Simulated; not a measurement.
Geometry relaxation of KHCO2 (part 1 of 2)

System: KHCO2 (10 atoms in the cell).
Method: DFT PBE, scalar-relativistic, plane waves, PAW, no spin polarisation.

The structure derives from a Materials Project entry.

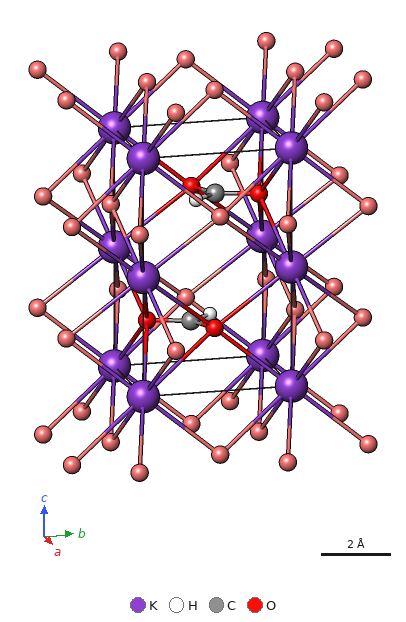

*The structure as given in the input (ball-and-stick view of the cell of the calculation, seen slightly off an axis; neighbours outside the cell are drawn fainter).*

Input:
```yaml
crystal:
  lattice:
    - [2.965597, -3.475583, 0.0]
    - [2.965597, 3.475583, 0.0]
    - [0.0, 0.0, 7.05183]
  atoms:
    - { symbol: K, position: [0.0, 0.0, 0.5] }
    - { symbol: K, position: [0.0, 0.0, 0.0] }
    - { symbol: H, position: [0.441602, 0.558398, 0.25] }
    - { symbol: H, position: [0.558398, 0.441602, 0.75] }
    - { symbol: C, position: [0.601836, 0.398164, 0.25] }
    - { symbol: C, position: [0.398164, 0.601836, 0.75] }
    - { symbol: O, position: [0.49474, 0.123376, 0.25] }
    - { symbol: O, position: [0.123376, 0.49474, 0.75] }
    - { symbol: O, position: [0.50526, 0.876624, 0.75] }
    - { symbol: O, position: [0.876624, 0.50526, 0.25] }
basis:
  ecutwfc: 420
kpoints:
  mp_grid: { grid: [6, 6, 4] }
hamiltonian:
  xc: pbe
scf:
  occupations: { method: gaussian, width: 0.02 }
output:
  forces: true
  stress: true
  eigenvalues: true
  write_density: true
  write_potential: true
  elf: true
  volumetric_format: npy
relax:
  adjacent_minimum: "off"
  f_tol: 0.005
  max_steps: 80
  cell: { stress_tol: 0.05 }
```

Launched with:
```bash
dft run input.yaml --threads 4 --pin off --max-ram 10240MiB --backend cpu --events-out ev --progress --plain --runs-dir out
```

The program's output:
```
Engine: dft, x86_64-unknown-linux-gnu
Pseudopotentials: kind: paw
Pseudopotential: K, paw, valence charge 9, recommended cutoff 420 eV (normal), K.paw
Pseudopotential: H, paw, valence charge 1, recommended cutoff 420 eV (normal), H.paw
Pseudopotential: C, paw, valence charge 4, recommended cutoff 420 eV (normal), C.paw
Pseudopotential: O, paw, valence charge 6, recommended cutoff 420 eV (normal), O.paw
Functional definition: PBE
  parameter kappa = 0.804
  parameter beta = 0.06672455060314922
  exchange = pbe_x(kappa = kappa, mu = beta*pi^2/3)
  correlation = pbe_c(beta = beta)
Crystal: 10 atoms, lattice volume = 145.369 Å³
Basis set: ecut = 420 eV, 2837 PW (Γ), exchange–correlation on 64×64×96 points (8 copies of the dense FFT grid, shifted against one another)
Bands: 36, of which v1, the nominal top of the filled ones, is band 26 counted from 1 (25 counted from 0)
Symmetry: 8 space group operations
Space group: Cmcm (ITA 63), of the structure as read, at distance tolerance 5.3e-5 Å
k-points: 39 of 144
Non-local potential: K, projectors of the file, l = 0: 3, l = 1: 2, l = 2: 2
Non-local potential: H, projectors of the file, l = 0: 2, l = 1: 1
Non-local potential: C, projectors of the file, l = 0: 2, l = 1: 2, l = 2: 1
Non-local potential: O, projectors of the file, l = 0: 2, l = 1: 2, l = 2: 1
PAW form: soft (Blöchl's): semilocal exchange-correlation on the pseudo side does not see the compensation charge
PAW one-centre angular grid: K, 110 points (default); XC on 64 Gauss nodes
PAW one-centre angular grid: H, 110 points (default); XC on 64 Gauss nodes
PAW one-centre angular grid: C, 110 points (default); XC on 64 Gauss nodes
PAW one-centre angular grid: O, 110 points (default); XC on 64 Gauss nodes
Initial density: superposition of atomic densities (neutral atoms: chi_scale 0, normalization atom), corrected by the library's trained network
Initial wavefunctions: pseudopotential atomic-orbital guess
Functional: x = pbe(κ = 0.804, μ = 0.2195149727645171), c = pbe(β = 0.06672455060314922)
SCF iter   1: F=—  HF=-5882.073158 eV  |F-HF|=—  |Δ(HF+E_count)|=         —  Δρ=2.90e-3  dr2=6.80e-3  ethr=1.77e-3  ⟨swp⟩=6.9  Hψ=6973  notcnv=0  defer=4
preconditioner: auto → Resta (q_TF=auto, 2.299 Å⁻¹)  ε∞=2.8  [insulator: Δε(μ)=4.309 eV  Ē_g=15.827 eV  σ=0.020 eV  W_gap=1.00  n_scr=36 (ndim 8)  ℏωp=21.3 eV  f_vac=0.133  D(μ)=0.00/eV (n_scr^D=0)  ε∞_Penn≈2.8]
SCF iter   2: F=—  HF=-5882.072487 eV  |F-HF|=—  |Δ(HF+E_count)|=   6.72e-4  Δρ=1.56e-3  dr2=1.50e-3  ethr=1.31e-5  ⟨swp⟩=2.1  Hψ=2385  notcnv=0  defer=184
SCF iter   3: F=—  HF=-5882.073112 eV  |F-HF|=—  |Δ(HF+E_count)|=   6.26e-4  Δρ=5.38e-4  dr2=3.69e-4  ethr=2.88e-6  ⟨swp⟩=2.0  Hψ=2332  notcnv=0  defer=184
SCF iter   4: F=—  HF=-5882.073195 eV  |F-HF|=—  |Δ(HF+E_count)|=   8.23e-5  Δρ=1.29e-4  dr2=2.08e-5  ethr=7.09e-7  ⟨swp⟩=2.1  Hψ=1781  notcnv=0  defer=184
SCF iter   5: F=—  HF=-5882.073157 eV  |F-HF|=—  |Δ(HF+E_count)|=   3.73e-5  Δρ=4.72e-5  dr2=2.99e-6  ethr=3.99e-8  ⟨swp⟩=2.2  Hψ=2000  notcnv=0  defer=184
SCF iter   6: F=—  HF=-5882.073158 eV  |F-HF|=—  |Δ(HF+E_count)|=   3.65e-7  Δρ=1.21e-5  dr2=1.20e-7  ethr=5.75e-9  ⟨swp⟩=2.0  Hψ=1766  notcnv=0  defer=184
SCF iter   7: F=-5882.073158 eV  HF=-5882.073158 eV  |F-HF|=8.08e-9  |Δ(HF+E_count)|=   1.83e-7  Δρ=2.57e-6  dr2=7.54e-9  ethr=1.92e-10  ⟨swp⟩=14.8  Hψ=10723  notcnv=0
SCF 1 converged in 7 iterations: F = -5882.073158 eV  dr2 = 7.54e-9
  greatest PAW one-centre occupation: 0.987 electrons in one spin orbital (limit 2), on the K atom at site 1 (counted from 0), in its partial waves of l = 0
relax step   1: F+E_penalty+E_count = -5882.07315789 eV  Δ(F+E_penalty+E_count) = +0.000e0 eV  max|allowed force component| = 3.781e-1 eV/Å  Δτ_max = 0.0000 Å  P = -0.376 GPa  Ω = 145.369 Å³  (7 SCF iters, dr2 threshold 1.00e-7 eV, accepted)
Crystal: 10 atoms, lattice volume = 148.337 Å³
Basis set: ecut = 420 eV, 2881 PW (Γ), exchange–correlation on 64×64×96 points (8 copies of the dense FFT grid, shifted against one another)
Initial density: handed on by an earlier stage of this run
Initial wavefunctions: those handed on with the density
iter 1 solved again at ethr=8.18e-6 eV; its pass at ethr=3.10e-3 eV (dr2=4.25e-3 eV) is discarded
SCF iter   1: F=—  HF=-5882.072782 eV  |F-HF|=—  |Δ(HF+E_count)|=         —  Δρ=2.50e-3  dr2=4.24e-3  ethr=8.18e-6  ⟨swp⟩=2.6  Hψ=6978  notcnv=0
preconditioner: auto → Resta (q_TF=auto, 2.291 Å⁻¹)  ε∞=2.8  [insulator: Δε(μ)=4.413 eV  Ē_g=15.806 eV  σ=0.020 eV  W_gap=1.00  n_scr=36 (ndim 8)  ℏωp=21.1 eV  f_vac=0.143  D(μ)=0.00/eV (n_scr^D=0)  ε∞_Penn≈2.8]
SCF iter   2: F=—  HF=-5882.071993 eV  |F-HF|=—  |Δ(HF+E_count)|=   7.89e-4  Δρ=1.15e-3  dr2=1.05e-3  ethr=8.16e-6  ⟨swp⟩=3.0  Hψ=2702  notcnv=0
SCF iter   3: F=—  HF=-5882.071889 eV  |F-HF|=—  |Δ(HF+E_count)|=   1.04e-4  Δρ=4.87e-4  dr2=2.65e-4  ethr=2.02e-6  ⟨swp⟩=3.0  Hψ=2575  notcnv=0
SCF iter   4: F=—  HF=-5882.071818 eV  |F-HF|=—  |Δ(HF+E_count)|=   7.12e-5  Δρ=1.04e-4  dr2=2.58e-5  ethr=5.10e-7  ⟨swp⟩=2.1  Hψ=1902  notcnv=0
SCF iter   5: F=—  HF=-5882.071822 eV  |F-HF|=—  |Δ(HF+E_count)|=   4.10e-6  Δρ=4.20e-5  dr2=1.92e-6  ethr=4.96e-8  ⟨swp⟩=2.5  Hψ=2350  notcnv=0
SCF iter   6: F=-5882.071823 eV  HF=-5882.071823 eV  |F-HF|=7.90e-8  |Δ(HF+E_count)|=   1.35e-6  Δρ=6.68e-6  dr2=5.28e-8  ethr=1.92e-9  ⟨swp⟩=12.9  Hψ=11226  notcnv=0
SCF 2 converged in 6 iterations: F = -5882.071823 eV  dr2 = 5.28e-8
relax step   2: F+E_penalty+E_count = -5882.07182329 eV  Δ(F+E_penalty+E_count) = +1.335e-3 eV  max|allowed force component| = 1.729e-1 eV/Å  Δτ_max = 0.0139 Å  P = -0.308 GPa  Ω = 148.337 Å³  energy of the carried Pulay correction = -7.841e-3 eV  (6 SCF iters, dr2 threshold 1.00e-6 eV, accepted)
Crystal: 10 atoms, lattice volume = 147.438 Å³
Basis set: ecut = 420 eV, 2861 PW (Γ), exchange–correlation on 64×64×96 points (8 copies of the dense FFT grid, shifted against one another)
iter 1 solved again at ethr=7.96e-7 eV; its pass at ethr=3.10e-3 eV (dr2=4.14e-4 eV) is discarded
SCF iter   1: F=—  HF=-5882.075214 eV  |F-HF|=—  |Δ(HF+E_count)|=         —  Δρ=5.86e-4  dr2=3.09e-4  ethr=7.96e-7  ⟨swp⟩=2.5  Hψ=6366  notcnv=0
preconditioner: auto → Resta (q_TF=auto, 2.293 Å⁻¹)  ε∞=2.8  [insulator: Δε(μ)=4.413 eV  Ē_g=15.822 eV  σ=0.020 eV  W_gap=1.00  n_scr=36 (ndim 8)  ℏωp=21.2 eV  f_vac=0.135  D(μ)=0.00/eV (n_scr^D=0)  ε∞_Penn≈2.8]
SCF iter   2: F=—  HF=-5882.075118 eV  |F-HF|=—  |Δ(HF+E_count)|=   9.59e-5  Δρ=2.96e-4  dr2=8.69e-5  ethr=5.94e-7  ⟨swp⟩=2.0  Hψ=2326  notcnv=0
SCF iter   3: F=—  HF=-5882.075105 eV  |F-HF|=—  |Δ(HF+E_count)|=   1.29e-5  Δρ=1.26e-4  dr2=2.08e-5  ethr=1.67e-7  ⟨swp⟩=3.0  Hψ=2365  notcnv=0
SCF iter   4: F=—  HF=-5882.075101 eV  |F-HF|=—  |Δ(HF+E_count)|=   4.05e-6  Δρ=2.88e-5  dr2=1.21e-6  ethr=4.00e-8  ⟨swp⟩=2.0  Hψ=2340  notcnv=0
SCF iter   5: F=-5882.075102 eV  HF=-5882.075102 eV  |F-HF|=3.54e-8  |Δ(HF+E_count)|=   5.28e-7  Δρ=5.31e-6  dr2=5.29e-8  ethr=1.92e-9  ⟨swp⟩=11.9  Hψ=10458  notcnv=0
SCF 3 converged in 5 iterations: F = -5882.075102 eV  dr2 = 5.29e-8
  greatest PAW one-centre occupation: 0.987 electrons in one spin orbital (limit 2), on the K atom at site 0 (counted from 0), in its partial waves of l = 0
relax step   3: F+E_penalty+E_count = -5882.07510168 eV  Δ(F+E_penalty+E_count) = -3.278e-3 eV  max|allowed force component| = 4.732e-2 eV/Å  Δτ_max = 0.0034 Å  P = +0.002 GPa  Ω = 147.438 Å³  energy of the carried Pulay correction = -5.481e-3 eV  (5 SCF iters, dr2 threshold 1.00e-6 eV, accepted)
Crystal: 10 atoms, lattice volume = 147.385 Å³
Basis set: ecut = 420 eV, 2865 PW (Γ), exchange–correlation on 64×64×96 points (8 copies of the dense FFT grid, shifted against one another)
iter 1 solved again at ethr=6.86e-8 eV; its pass at ethr=3.10e-3 eV (dr2=3.57e-5 eV) is discarded
SCF iter   1: F=—  HF=-5882.075319 eV  |F-HF|=—  |Δ(HF+E_count)|=         —  Δρ=2.67e-4  dr2=3.02e-5  ethr=6.86e-8  ⟨swp⟩=2.9  Hψ=5713  notcnv=0
preconditioner: auto → Resta (q_TF=auto, 2.293 Å⁻¹)  ε∞=2.8  [insulator: Δε(μ)=4.410 eV  Ē_g=15.821 eV  σ=0.020 eV  W_gap=1.00  n_scr=36 (ndim 8)  ℏωp=21.2 eV  f_vac=0.136  D(μ)=0.00/eV (n_scr^D=0)  ε∞_Penn≈2.8]
SCF iter   2: F=—  HF=-5882.075286 eV  |F-HF|=—  |Δ(HF+E_count)|=   3.23e-5  Δρ=1.30e-4  dr2=6.42e-6  ethr=5.82e-8  ⟨swp⟩=2.0  Hψ=1938  notcnv=0
SCF iter   3: F=—  HF=-5882.075287 eV  |F-HF|=—  |Δ(HF+E_count)|=   3.48e-7  Δρ=4.15e-5  dr2=1.46e-6  ethr=1.23e-8  ⟨swp⟩=2.0  Hψ=1982  notcnv=0
SCF iter   4: F=-5882.075286 eV  HF=-5882.075286 eV  |F-HF|=2.25e-8  |Δ(HF+E_count)|=   2.32e-7  Δρ=5.62e-6  dr2=3.45e-8  ethr=2.69e-10  ⟨swp⟩=7.4  Hψ=9184  notcnv=0
SCF 4 converged in 4 iterations: F = -5882.075286 eV  dr2 = 3.45e-8
relax step   4: F+E_penalty+E_count = -5882.07528643 eV  Δ(F+E_penalty+E_count) = -1.847e-4 eV  max|allowed force component| = 1.660e-2 eV/Å  Δτ_max = 0.0014 Å  P = +0.011 GPa  Ω = 147.385 Å³  energy of the carried Pulay correction = -5.343e-3 eV  (4 SCF iters, dr2 threshold 1.40e-7 eV, accepted)
Crystal: 10 atoms, lattice volume = 147.407 Å³
iter 1 solved again at ethr=2.20e-8 eV; its pass at ethr=3.10e-3 eV (dr2=1.15e-5 eV) is discarded
SCF iter   1: F=—  HF=-5882.075269 eV  |F-HF|=—  |Δ(HF+E_count)|=         —  Δρ=1.69e-4  dr2=1.05e-5  ethr=2.20e-8  ⟨swp⟩=2.0  Hψ=5503  notcnv=0
preconditioner: auto → Resta (q_TF=auto, 2.293 Å⁻¹)  ε∞=2.8  [insulator: Δε(μ)=4.409 eV  Ē_g=15.821 eV  σ=0.020 eV  W_gap=1.00  n_scr=36 (ndim 8)  ℏωp=21.2 eV  f_vac=0.136  D(μ)=0.00/eV (n_scr^D=0)  ε∞_Penn≈2.8]
SCF iter   2: F=—  HF=-5882.075241 eV  |F-HF|=—  |Δ(HF+E_count)|=   2.79e-5  Δρ=8.32e-5  dr2=2.40e-6  ethr=2.02e-8  ⟨swp⟩=2.0  Hψ=2106  notcnv=0
SCF iter   3: F=—  HF=-5882.075241 eV  |F-HF|=—  |Δ(HF+E_count)|=   1.42e-7  Δρ=1.71e-5  dr2=2.79e-7  ethr=4.62e-9  ⟨swp⟩=2.2  Hψ=1969  notcnv=0
SCF iter   4: F=—  HF=-5882.075241 eV  |F-HF|=—  |Δ(HF+E_count)|=   4.45e-8  Δρ=4.05e-6  dr2=1.92e-8  ethr=5.37e-10  ⟨swp⟩=2.0  Hψ=2340  notcnv=0
SCF iter   5: F=-5882.075241 eV  HF=-5882.075241 eV  |F-HF|=1.57e-9  |Δ(HF+E_count)|=   3.39e-9  Δρ=1.19e-6  dr2=1.79e-9  ethr=3.31e-11  ⟨swp⟩=8.1  Hψ=7361  notcnv=0
SCF 5 converged in 5 iterations: F = -5882.075241 eV  dr2 = 1.79e-9
relax step   5: F+E_penalty+E_count = -5882.07524125 eV  Δ(F+E_penalty+E_count) = +4.517e-5 eV  max|allowed force component| = 1.004e-3 eV/Å  Δτ_max = 0.0010 Å  P = +0.002 GPa  Ω = 147.407 Å³  energy of the carried Pulay correction = -5.400e-3 eV  (5 SCF iters, dr2 threshold 1.72e-8 eV, accepted)
Initial wavefunctions: pseudopotential atomic-orbital guess (no wavefunctions were taken with the density)
iter 1 solved again at ethr=5.57e-8 eV; its pass at ethr=3.10e-3 eV (dr2=2.90e-5 eV) is discarded
SCF iter   1: F=—  HF=-5882.079937 eV  |F-HF|=—  |Δ(HF+E_count)|=         —  Δρ=1.52e-4  dr2=2.28e-6  ethr=5.57e-8  ⟨swp⟩=3.4  Hψ=10808  notcnv=0
SCF iter   2: F=—  HF=-5882.080618 eV  |F-HF|=—  |Δ(HF+E_count)|=   6.81e-4  Δρ=7.58e-5  dr2=6.08e-7  ethr=4.39e-9  ⟨swp⟩=2.0  Hψ=2340  notcnv=0
SCF iter   3: F=—  HF=-5882.080853 eV  |F-HF|=—  |Δ(HF+E_count)|=   2.35e-4  Δρ=2.09e-5  dr2=1.02e-7  ethr=1.17e-9  ⟨swp⟩=2.6  Hψ=2231  notcnv=0
SCF iter   4: F=—  HF=-5882.080867 eV  |F-HF|=—  |Δ(HF+E_count)|=   1.42e-5  Δρ=1.92e-6  dr2=1.43e-9  ethr=1.97e-10  ⟨swp⟩=2.0  Hψ=2340  notcnv=0
SCF iter   5: F=-5882.080867 eV  HF=-5882.080867 eV  |F-HF|=1.64e-9  |Δ(HF+E_count)|=   4.07e-8  Δρ=4.55e-7  dr2=8.61e-11  ethr=1.00e-12  ⟨swp⟩=5.9  Hψ=7541  notcnv=0
SCF 6 converged in 5 iterations: F = -5882.080867 eV  dr2 = 8.61e-11
relax step   6: F+E_penalty+E_count = -5882.08086703 eV  Δ(F+E_penalty+E_count) = -5.626e-3 eV  max|allowed force component| = 1.345e-3 eV/Å  Δτ_max = 0.0000 Å  P = +0.064 GPa  Ω = 147.407 Å³  stress off target by 1.08e-1 GPa  SCF on the basis re-selected at this cell (its energy is not comparable with the rows above)  (5 SCF iters)
basis re-selected at this cell: Δ(F+E_penalty+E_count) = -5.626e-3 eV, ΔP = +0.062 GPa vs the last step (what re-selecting the basis moved, of the pressure what is left beyond the Pulay correction that the steps carried, after the strain that the cell walked since its last selection, with what the two solves' SCF thresholds leave and, on support functions, any second-order correction that the steps lacked; it is no measure of the basis error at this ecutwfc). This SCF's stress stands 1.08e-1 GPa from its target on what of the cell is left free (relax.cell.stress_tol is 5.00e-2 GPa) and its largest allowed force component is 1.34e-3 eV/Å (relax.f_tol is 5.00e-3 eV/Å): not within both, so this SCF does not close the relaxation
Crystal: 10 atoms, lattice volume = 147.860 Å³
Basis set: ecut = 420 eV, 2869 PW (Γ), exchange–correlation on 64×64×96 points (8 copies of the dense FFT grid, shifted against one another)
iter 1 solved again at ethr=4.90e-7 eV; its pass at ethr=3.10e-3 eV (dr2=2.55e-4 eV) is discarded
SCF iter   1: F=—  HF=-5882.079751 eV  |F-HF|=—  |Δ(HF+E_count)|=         —  Δρ=5.01e-4  dr2=1.66e-4  ethr=4.90e-7  ⟨swp⟩=3.0  Hψ=6847  notcnv=0
preconditioner: auto → Resta (q_TF=auto, 2.292 Å⁻¹)  ε∞=2.8  [insulator: Δε(μ)=4.402 eV  Ē_g=15.813 eV  σ=0.020 eV  W_gap=1.00  n_scr=36 (ndim 8)  ℏωp=21.2 eV  f_vac=0.138  D(μ)=0.00/eV (n_scr^D=0)  ε∞_Penn≈2.8]
SCF iter   2: F=—  HF=-5882.079735 eV  |F-HF|=—  |Δ(HF+E_count)|=   1.63e-5  Δρ=2.50e-4  dr2=4.38e-5  ethr=3.19e-7  ⟨swp⟩=2.0  Hψ=1572  notcnv=0
SCF iter   3: F=—  HF=-5882.079710 eV  |F-HF|=—  |Δ(HF+E_count)|=   2.47e-5  Δρ=9.66e-5  dr2=1.27e-5  ethr=8.43e-8  ⟨swp⟩=2.2  Hψ=2183  notcnv=0
SCF iter   4: F=—  HF=-5882.079709 eV  |F-HF|=—  |Δ(HF+E_count)|=   1.52e-6  Δρ=2.12e-5  dr2=7.08e-7  ethr=2.43e-8  ⟨swp⟩=2.1  Hψ=2337  notcnv=0
SCF iter   5: F=—  HF=-5882.079709 eV  |F-HF|=—  |Δ(HF+E_count)|=   3.23e-7  Δρ=7.98e-6  dr2=1.09e-7  ethr=1.36e-9  ⟨swp⟩=2.0  Hψ=1938  notcnv=0
SCF iter   6: F=-5882.079709 eV  HF=-5882.079709 eV  |F-HF|=3.65e-9  |Δ(HF+E_count)|=   2.02e-8  Δρ=2.40e-6  dr2=6.28e-9  ethr=5.57e-11  ⟨swp⟩=9.3  Hψ=8613  notcnv=0
SCF 7 converged in 6 iterations: F = -5882.079709 eV  dr2 = 6.28e-9
relax step   7: F+E_penalty+E_count = -5882.07970912 eV  Δ(F+E_penalty+E_count) = +1.158e-3 eV  max|allowed force component| = 4.716e-3 eV/Å  Δτ_max = 0.0034 Å  P = +0.009 GPa  Ω = 147.860 Å³  energy of the carried Pulay correction = -1.385e-3 eV  (6 SCF iters, dr2 threshold 2.90e-8 eV, accepted)
iter 1 solved again at ethr=4.66e-8 eV; its pass at ethr=3.10e-3 eV (dr2=2.43e-5 eV) is discarded
SCF iter   1: F=—  HF=-5882.081170 eV  |F-HF|=—  |Δ(HF+E_count)|=         —  Δρ=4.38e-5  dr2=1.88e-7  ethr=4.66e-8  ⟨swp⟩=3.5  Hψ=10865  notcnv=0
preconditioner: auto → Resta (q_TF=auto, 2.292 Å⁻¹)  ε∞=2.8  [insulator: Δε(μ)=4.405 eV  Ē_g=15.813 eV  σ=0.020 eV  W_gap=1.00  n_scr=36 (ndim 8)  ℏωp=21.2 eV  f_vac=0.137  D(μ)=0.00/eV (n_scr^D=0)  ε∞_Penn≈2.8]
SCF iter   2: F=—  HF=-5882.081196 eV  |F-HF|=—  |Δ(HF+E_count)|=   2.69e-5  Δρ=2.22e-5  dr2=5.12e-8  ethr=3.61e-10  ⟨swp⟩=2.7  Hψ=2573  notcnv=0
SCF iter   3: F=—  HF=-5882.081214 eV  |F-HF|=—  |Δ(HF+E_count)|=   1.79e-5  Δρ=4.82e-6  dr2=8.24e-9  ethr=9.84e-11  ⟨swp⟩=2.5  Hψ=2329  notcnv=0
SCF iter   4: F=—  HF=-5882.081215 eV  |F-HF|=—  |Δ(HF+E_count)|=   5.76e-7  Δρ=6.17e-7  dr2=2.82e-10  ethr=1.58e-11  ⟨swp⟩=2.0  Hψ=2340  notcnv=0
SCF iter   5: F=-5882.081215 eV  HF=-5882.081215 eV  |F-HF|=1.18e-10  |Δ(HF+E_count)|=  5.42e-10  Δρ=1.96e-7  dr2=3.35e-11  ethr=1.00e-12  ⟨swp⟩=7.0  Hψ=6643  notcnv=0
SCF 8 converged in 5 iterations: F = -5882.081215 eV  dr2 = 3.35e-11
relax step   8: F+E_penalty+E_count = -5882.08121494 eV  Δ(F+E_penalty+E_count) = -1.506e-3 eV  max|allowed force component| = 4.970e-3 eV/Å  Δτ_max = 0.0000 Å  P = +0.017 GPa  Ω = 147.860 Å³  stress off target by 3.11e-2 GPa  SCF on the basis re-selected at this cell (its energy is not comparable with the rows above)  (5 SCF iters)
```

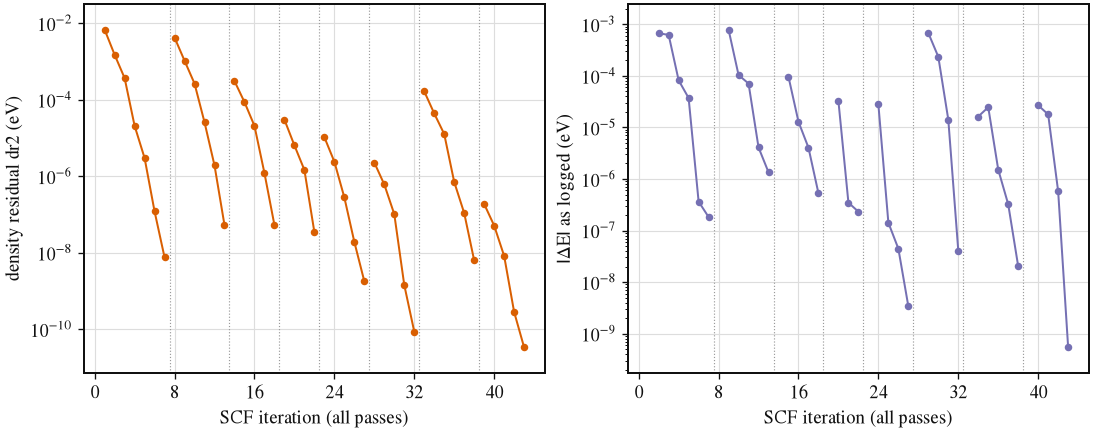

*Convergence of the self-consistent field: density residual dr2 and size of the energy change against the SCF iteration. The dotted lines part the SCF passes of the relaxation: geometry steps, rejected trials and re-solves on a re-selected basis.*

The 8 passes take 4 to 7 iterations each, 43 in all.

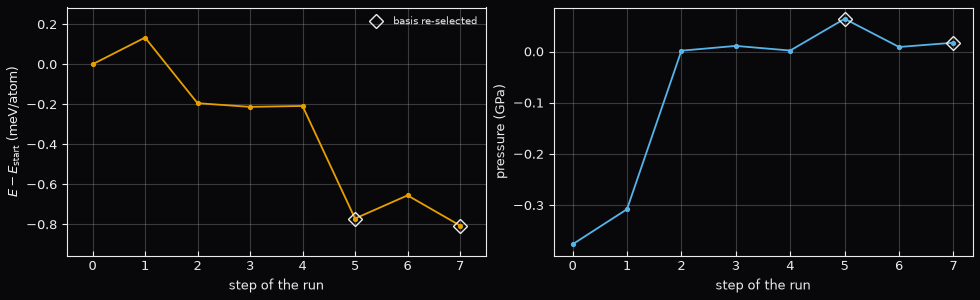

*Progress of the relaxation, step by step (the first geometry is step 0 here and step 1 in the log).*

The PBE cell relaxation behind this (10 atoms in its input) took 57 s on 4 threads of Intel Xeon at 2.5 GHz (Skylake/Cascade Lake), with a peak memory of 0.58 GiB. The host was shared, and the program was a development build.
